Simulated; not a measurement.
# Geometry relaxation, with input and output: Pt (part 1 of 2)

- system: Pt (P6₃/mmc, 2 atoms in the cell)
- method: DFT PBE, scalar-relativistic, plane waves, PAW, no spin polarisation

The structure derives from a Materials Project entry. It belongs to a series of runs on one base structure; here: relaxed at 18 GPa. Figures and captions count atoms from 1; the log counts them from 0 in places.

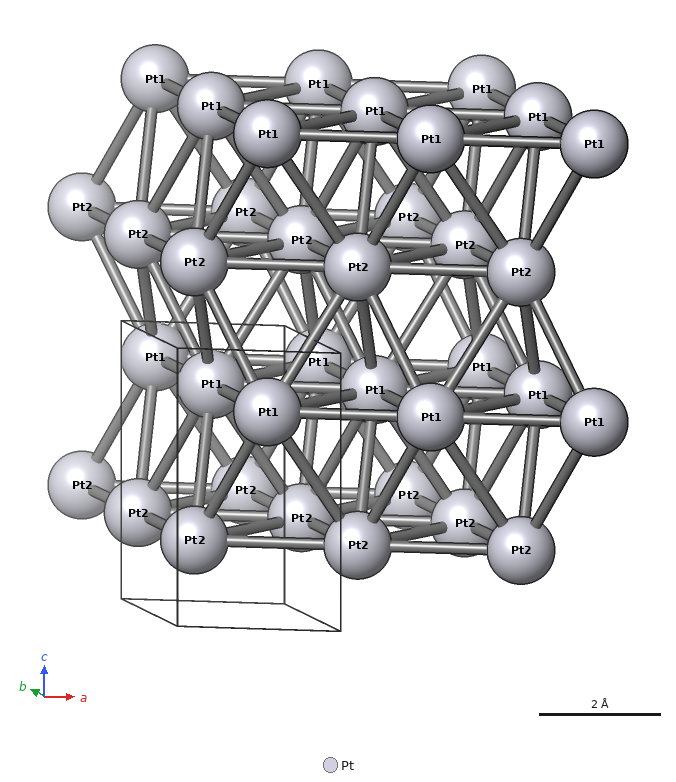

Figure 1. The input geometry (ball-and-stick view of the cell of the calculation, repeated 3 × 3 × 2, seen slightly off an axis; atoms are numbered from 1 in the order of the input).

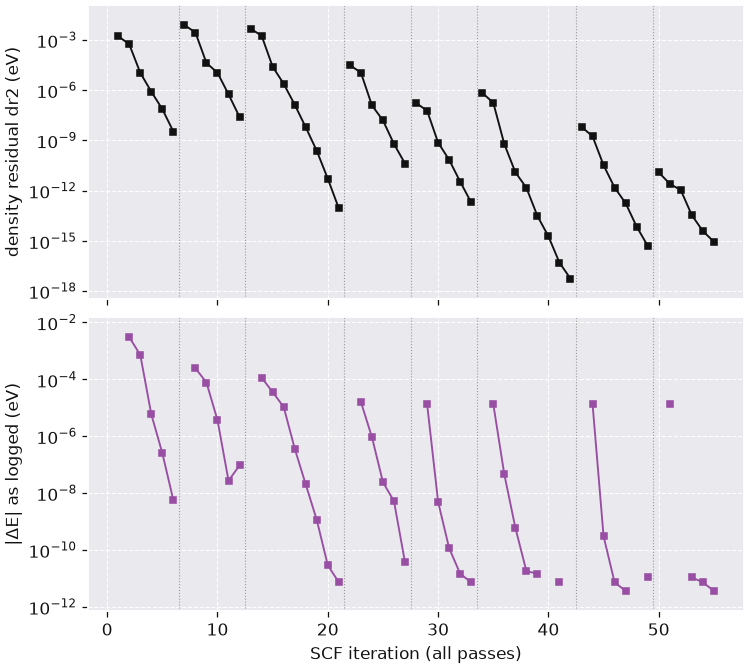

Figure 2. Convergence of the self-consistent field: density residual dr2 and size of the energy change against the SCF iteration. The dotted lines part the SCF passes of the relaxation: geometry steps, rejected trials and re-solves on a re-selected basis. The 8 passes take 6 to 9 iterations each, 55 in all.

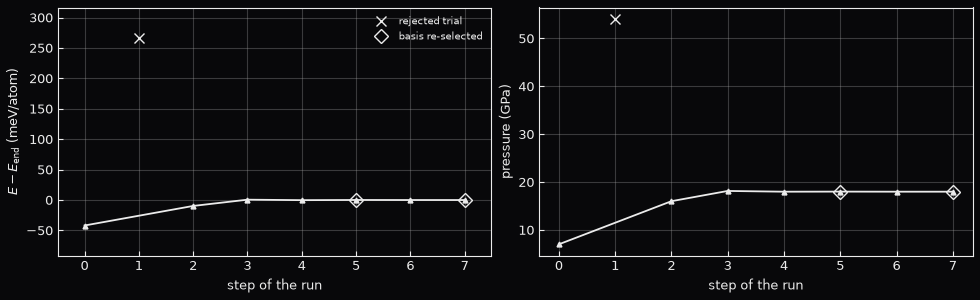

Figure 3. Progress of the relaxation, step by step (the first geometry is step 0 here and step 1 in the log).

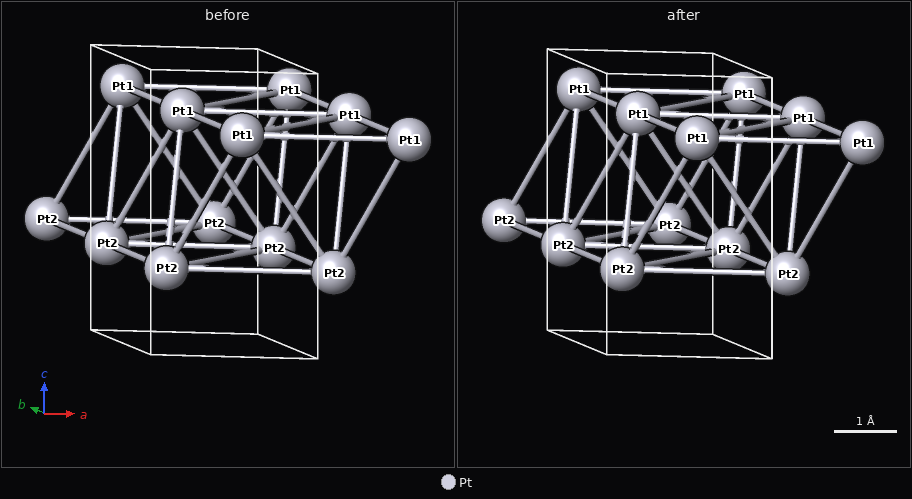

Figure 4. Before (left) and after (right) the relaxation, at one scale (ball-and-stick view of the cell of the calculation, repeated 2 × 3 × 1, seen slightly off an axis). The energy rises by 41.9 meV per atom in 5 geometry steps. With the target pressure of 18 GPa, the enthalpy E + pV changes by −19.4 meV per atom. All forces vanish by symmetry, so only the cell relaxes. The pressure goes from 7.01 to 18.00 GPa. The line search rejected the trial step at point 1 (counted from 0) and went back. 1 further SCF at an unchanged geometry re-selected the plane-wave basis for the new cell. No atom moves by more than 0.005 Å relative to the cell. The volume changes by −3.6 %, with a = b 2.752 → 2.721 Å (−1.1 %), c 4.688 → 4.622 Å (−1.4 %). Distances before and after: Pt1–Pt2 2.832 → 2.795 Å, Pt1–Pt1 2.752 → 2.721 Å. The space group stays P6_3/mmc (No. 194). The energy change given includes the shifts at the re-selections in mid-walk, which come without any move. A last SCF at the same geometry on a re-selected plane-wave basis shifts the energy by next to nothing (0.0 meV per atom). (Atoms are counted from 1 in the order of the input.)

The input that produced these results follows, with the program's output.

The input:
```yaml
crystal:
  lattice:
    - [2.7516366334, 0.0, 0.0]
    - [-1.3758183167, 2.3829872265, 0.0]
    - [0.0, 0.0, 4.6876992346]
  atoms:
    - { symbol: Pt, position: [0.6666666667, 0.3333333333, 0.75] }
    - { symbol: Pt, position: [0.3333333333, 0.6666666667, 0.25] }
basis:
  ecutwfc: 420
kpoints:
  mp_grid: { grid: [18, 18, 10] }
hamiltonian:
  xc: pbe
scf:
  occupations: { method: fermi_dirac, width: 0.15 }
output:
  forces: true
  stress: true
  eigenvalues: true
relax:
  adjacent_minimum: "off"
  f_tol: 0.001
  max_steps: 60
  cell: { stress_tol: 0.02, p_target: 18.0 }
```

Launch command:
```bash
dft run input.yaml --threads 1 --pin off --max-ram 3072MiB --backend cpu --events-out ev --progress --plain --runs-dir out
```

Log:
```
Engine: dft, aarch64-unknown-linux-gnu
Pseudopotentials: kind: paw
Pseudopotential: Pt, paw, valence charge 18, recommended cutoff 420 eV (normal), Pt.paw
Functional definition: PBE
  parameter kappa = 0.804
  parameter beta = 0.06672455060314922
  exchange = pbe_x(kappa = kappa, mu = beta*pi^2/3)
  correlation = pbe_c(beta = beta)
Crystal: 2 atoms, lattice volume = 30.738 Å³
Basis set: ecut = 420 eV, 597 PW (Γ), exchange–correlation on 40×40×64 points (8 copies of the dense FFT grid, shifted against one another)
Bands: 22, of which v1, the nominal top of the filled ones, is band 18 counted from 1 (17 counted from 0)
Symmetry: 24 space group operations
Space group: P63/mmc (ITA 194), of the structure as read, at distance tolerance 3.1e-5 Å
k-points: 222 of 3240
Non-local potential: Pt, projectors of the file, l = 0: 3, l = 1: 2, l = 2: 2, l = 3: 1
PAW form: soft (Blöchl's): semilocal exchange-correlation on the pseudo side does not see the compensation charge
PAW one-centre angular grid: Pt, 590 points (default); XC on 64 Gauss nodes
Initial density: superposition of atomic densities (neutral atoms: chi_scale 0, normalization atom), corrected by the library's trained network
Initial wavefunctions: pseudopotential atomic-orbital guess
Functional: x = pbe(κ = 0.804, μ = 0.2195149727645171), c = pbe(β = 0.06672455060314922)
SCF iter   1: F=—  HF=-25046.022848 eV  |F-HF|=—  |Δ(HF+E_count)|=         —  Δρ=4.36e-3  dr2=1.71e-3  ethr=1.77e-3  ⟨swp⟩=4.9  Hψ=18501  notcnv=0
preconditioner: auto → Kerker (q_TF=auto, 2.801 Å⁻¹)  [metal: Δε(μ)=0.001 eV  Ē_g=9.346 eV  σ=0.150 eV  W_gap=0.00  n_scr=10 (ndim 8)  ℏωp=30.0 eV  f_vac=0.000  D(μ)=3.30/eV (n_scr^D=36)]
SCF iter   2: F=—  HF=-25046.025883 eV  |F-HF|=—  |Δ(HF+E_count)|=   3.03e-3  Δρ=2.45e-3  dr2=5.57e-4  ethr=4.76e-6  ⟨swp⟩=2.1  Hψ=9115  notcnv=0
SCF iter   3: F=—  HF=-25046.026607 eV  |F-HF|=—  |Δ(HF+E_count)|=   7.24e-4  Δρ=2.93e-4  dr2=1.10e-5  ethr=1.55e-6  ⟨swp⟩=2.0  Hψ=6967  notcnv=0
SCF iter   4: F=—  HF=-25046.026601 eV  |F-HF|=—  |Δ(HF+E_count)|=   5.88e-6  Δρ=6.20e-5  dr2=8.16e-7  ethr=3.07e-8  ⟨swp⟩=2.0  Hψ=6779  notcnv=0
iter 5 did not close the SCF: its close was put off for the readings that it lacked (scf_convergence_deferred on its scf_iter line)
SCF iter   5: F=-25046.026601 eV  HF=-25046.026601 eV  |F-HF|=1.95e-8  |Δ(HF+E_count)|=   2.54e-7  Δρ=1.63e-5  dr2=7.42e-8  ethr=2.27e-9  ⟨swp⟩=2.5  Hψ=6756  notcnv=0
SCF iter   6: F=-25046.026601 eV  HF=-25046.026601 eV  |F-HF|=5.60e-10  |Δ(HF+E_count)|=   5.60e-9  Δρ=4.13e-6  dr2=3.38e-9  ethr=2.06e-10  ⟨swp⟩=2.3  Hψ=16755  notcnv=0
SCF 1 converged in 6 iterations: F = -25046.026601 eV  dr2 = 3.38e-9
  greatest PAW one-centre occupation: 1.000 electrons in one spin orbital (limit 2), on the Pt atom at site 1 (counted from 0), in its partial waves of l = 0
relax step   1: F+E_penalty+E_count = -25046.02660111 eV  Δ(F+E_penalty+E_count) = +0.000e0 eV  max|allowed force component| = 5.551e-17 eV/Å  Δτ_max = 0.0000 Å  P = +7.012 GPa  Ω = 30.738 Å³  (6 SCF iters, dr2 threshold 1.00e-7 eV, accepted)
Crystal: 2 atoms, lattice volume = 27.164 Å³
Basis set: ecut = 420 eV, 549 PW (Γ), exchange–correlation on 40×40×64 points (8 copies of the dense FFT grid, shifted against one another)
Initial density: handed on by an earlier stage of this run
Initial wavefunctions: those handed on with the density
iter 1 solved again at ethr=2.33e-5 eV; its pass at ethr=3.10e-3 eV (dr2=8.38e-3 eV) is discarded
SCF iter   1: F=—  HF=-25045.408921 eV  |F-HF|=—  |Δ(HF+E_count)|=         —  Δρ=7.95e-3  dr2=7.99e-3  ethr=2.33e-5  ⟨swp⟩=2.8  Hψ=29235  notcnv=0
preconditioner: auto → Kerker (q_TF=auto, 2.859 Å⁻¹)  [metal: Δε(μ)=0.004 eV  Ē_g=10.624 eV  σ=0.150 eV  W_gap=0.01  n_scr=10 (ndim 8)  ℏωp=31.9 eV  f_vac=0.000  D(μ)=2.92/eV (n_scr^D=36)]
SCF iter   2: F=—  HF=-25045.408677 eV  |F-HF|=—  |Δ(HF+E_count)|=   2.45e-4  Δρ=4.82e-3  dr2=2.79e-3  ethr=2.22e-5  ⟨swp⟩=1.0  Hψ=4884  notcnv=0
SCF iter   3: F=—  HF=-25045.408599 eV  |F-HF|=—  |Δ(HF+E_count)|=   7.73e-5  Δρ=4.32e-4  dr2=4.24e-5  ethr=7.74e-6  ⟨swp⟩=1.6  Hψ=6116  notcnv=0
SCF iter   4: F=—  HF=-25045.408596 eV  |F-HF|=—  |Δ(HF+E_count)|=   3.68e-6  Δρ=2.27e-4  dr2=1.11e-5  ethr=1.18e-7  ⟨swp⟩=2.0  Hψ=7410  notcnv=0
SCF iter   5: F=—  HF=-25045.408596 eV  |F-HF|=—  |Δ(HF+E_count)|=   2.73e-8  Δρ=5.35e-5  dr2=5.71e-7  ethr=3.08e-8  ⟨swp⟩=2.1  Hψ=7254  notcnv=0
SCF iter   6: F=-25045.408596 eV  HF=-25045.408596 eV  |F-HF|=6.91e-9  |Δ(HF+E_count)|=   9.43e-8  Δρ=1.14e-5  dr2=2.51e-8  ethr=5.56e-10  ⟨swp⟩=4.5  Hψ=17672  notcnv=0
SCF 2 converged in 6 iterations: F = -25045.408596 eV  dr2 = 2.51e-8
relax step   2: F+E_penalty+E_count = -25045.40859554 eV  Δ(F+E_penalty+E_count) = +6.180e-1 eV  max|allowed force component| = 1.434e-16 eV/Å  Δτ_max = 0.0000 Å  P = +54.115 GPa  Ω = 27.164 Å³  energy of the carried Pulay correction = +1.731e-3 eV  (6 SCF iters, dr2 threshold 2.00e-7 eV, rejected (line search))
Crystal: 2 atoms, lattice volume = 29.825 Å³
Basis set: ecut = 420 eV, 585 PW (Γ), exchange–correlation on 40×40×64 points (8 copies of the dense FFT grid, shifted against one another)
iter 1 solved again at ethr=1.38e-5 eV; its pass at ethr=3.10e-3 eV (dr2=4.98e-3 eV) is discarded
SCF iter   1: F=—  HF=-25045.962124 eV  |F-HF|=—  |Δ(HF+E_count)|=         —  Δρ=5.96e-3  dr2=4.79e-3  ethr=1.38e-5  ⟨swp⟩=2.7  Hψ=28996  notcnv=0
preconditioner: auto → Kerker (q_TF=auto, 2.815 Å⁻¹)  [metal: Δε(μ)=0.004 eV  Ē_g=9.637 eV  σ=0.150 eV  W_gap=0.01  n_scr=10 (ndim 8)  ℏωp=30.4 eV  f_vac=0.000  D(μ)=3.21/eV (n_scr^D=36)]
SCF iter   2: F=—  HF=-25045.962239 eV  |F-HF|=—  |Δ(HF+E_count)|=   1.15e-4  Δρ=3.66e-3  dr2=1.81e-3  ethr=1.33e-5  ⟨swp⟩=1.0  Hψ=4884  notcnv=0
SCF iter   3: F=—  HF=-25045.962275 eV  |F-HF|=—  |Δ(HF+E_count)|=   3.57e-5  Δρ=3.17e-4  dr2=2.56e-5  ethr=5.02e-6  ⟨swp⟩=1.8  Hψ=6530  notcnv=0
SCF iter   4: F=—  HF=-25045.962264 eV  |F-HF|=—  |Δ(HF+E_count)|=   1.07e-5  Δρ=1.08e-4  dr2=2.42e-6  ethr=7.11e-8  ⟨swp⟩=2.5  Hψ=7996  notcnv=0
SCF iter   5: F=—  HF=-25045.962264 eV  |F-HF|=—  |Δ(HF+E_count)|=   3.69e-7  Δρ=2.59e-5  dr2=1.38e-7  ethr=6.73e-9  ⟨swp⟩=2.0  Hψ=7028  notcnv=0
SCF iter   6: F=—  HF=-25045.962264 eV  |F-HF|=—  |Δ(HF+E_count)|=   2.02e-8  Δρ=5.45e-6  dr2=6.08e-9  ethr=3.84e-10  ⟨swp⟩=2.6  Hψ=8730  notcnv=0
SCF iter   7: F=—  HF=-25045.962264 eV  |F-HF|=—  |Δ(HF+E_count)|=   1.14e-9  Δρ=9.28e-7  dr2=2.40e-10  ethr=1.69e-11  ⟨swp⟩=2.0  Hψ=6158  notcnv=0
SCF iter   8: F=—  HF=-25045.962264 eV  |F-HF|=—  |Δ(HF+E_count)|=  2.91e-11  Δρ=1.55e-7  dr2=5.13e-12  ethr=1.00e-12  ⟨swp⟩=2.3  Hψ=7097  notcnv=0
SCF iter   9: F=-25045.962264 eV  HF=-25045.962264 eV  |F-HF|=7.28e-12  |Δ(HF+E_count)|=  7.28e-12  Δρ=2.26e-8  dr2=8.72e-14  ethr=1.00e-12  ⟨swp⟩=4.7  Hψ=18192  notcnv=0
SCF 3 converged in 9 iterations: F = -25045.962264 eV  dr2 = 8.72e-14
relax step   3: F+E_penalty+E_count = -25045.96226430 eV  Δ(F+E_penalty+E_count) = +6.434e-2 eV  max|allowed force component| = 1.156e-16 eV/Å  Δτ_max = 0.0000 Å  P = +16.015 GPa  Ω = 29.825 Å³  energy of the carried Pulay correction = +4.235e-4 eV  (9 SCF iters, accepted)
Crystal: 2 atoms, lattice volume = 29.631 Å³
iter 1 solved again at ethr=7.04e-8 eV; its pass at ethr=3.10e-3 eV (dr2=2.53e-5 eV) is discarded
SCF iter   1: F=—  HF=-25045.941663 eV  |F-HF|=—  |Δ(HF+E_count)|=         —  Δρ=4.30e-4  dr2=3.19e-5  ethr=7.04e-8  ⟨swp⟩=2.8  Hψ=26434  notcnv=0
preconditioner: auto → Kerker (q_TF=auto, 2.818 Å⁻¹)  [metal: Δε(μ)=0.007 eV  Ē_g=9.698 eV  σ=0.150 eV  W_gap=0.01  n_scr=10 (ndim 8)  ℏωp=30.5 eV  f_vac=0.000  D(μ)=3.19/eV (n_scr^D=36)]
SCF iter   2: F=—  HF=-25045.941647 eV  |F-HF|=—  |Δ(HF+E_count)|=   1.61e-5  Δρ=2.63e-4  dr2=1.12e-5  ethr=7.04e-8  ⟨swp⟩=1.0  Hψ=4884  notcnv=0
iter 3 did not close the SCF: its close was put off for the readings that it lacked (scf_convergence_deferred on its scf_iter line)
SCF iter   3: F=-25045.941646 eV  HF=-25045.941646 eV  |F-HF|=1.32e-9  |Δ(HF+E_count)|=   9.29e-7  Δρ=2.40e-5  dr2=1.25e-7  ethr=3.10e-8  ⟨swp⟩=2.3  Hψ=7131  notcnv=0
iter 4 did not close the SCF: its close was put off for the readings that it lacked (scf_convergence_deferred on its scf_iter line)
SCF iter   4: F=-25045.941646 eV  HF=-25045.941646 eV  |F-HF|=2.80e-9  |Δ(HF+E_count)|=   2.42e-8  Δρ=9.68e-6  dr2=1.57e-8  ethr=3.48e-10  ⟨swp⟩=2.1  Hψ=8841  notcnv=0
iter 5 did not close the SCF: its close was put off for the readings that it lacked (scf_convergence_deferred on its scf_iter line)
SCF iter   5: F=-25045.941646 eV  HF=-25045.941646 eV  |F-HF|=2.18e-11  |Δ(HF+E_count)|=   5.16e-9  Δρ=1.79e-6  dr2=6.09e-10  ethr=4.35e-11  ⟨swp⟩=2.0  Hψ=6966  notcnv=0
SCF iter   6: F=-25045.941646 eV  HF=-25045.941646 eV  |F-HF|=0.00e0  |Δ(HF+E_count)|=  3.64e-11  Δρ=4.45e-7  dr2=4.15e-11  ethr=1.69e-12  ⟨swp⟩=1.0  Hψ=14258  notcnv=0
SCF 4 converged in 6 iterations: F = -25045.941646 eV  dr2 = 4.15e-11
relax step   4: F+E_penalty+E_count = -25045.94164647 eV  Δ(F+E_penalty+E_count) = +2.062e-2 eV  max|allowed force component| = 1.064e-16 eV/Å  Δτ_max = 0.0000 Å  P = +18.156 GPa  Ω = 29.631 Å³  energy of the carried Pulay correction = +5.152e-4 eV  (6 SCF iters, dr2 threshold 2.00e-7 eV, accepted)
Crystal: 2 atoms, lattice volume = 29.645 Å³
iter 1 solved again at ethr=3.64e-10 eV; its pass at ethr=3.10e-3 eV (dr2=1.31e-7 eV) is discarded
```

Cost: the PBE cell relaxation behind this (2 atoms in its input) needed 54 s of wall time on one thread of Arm Neoverse V1, with a peak memory of 0.4 GiB. The host was shared, so the time is rough. The program was a development build.
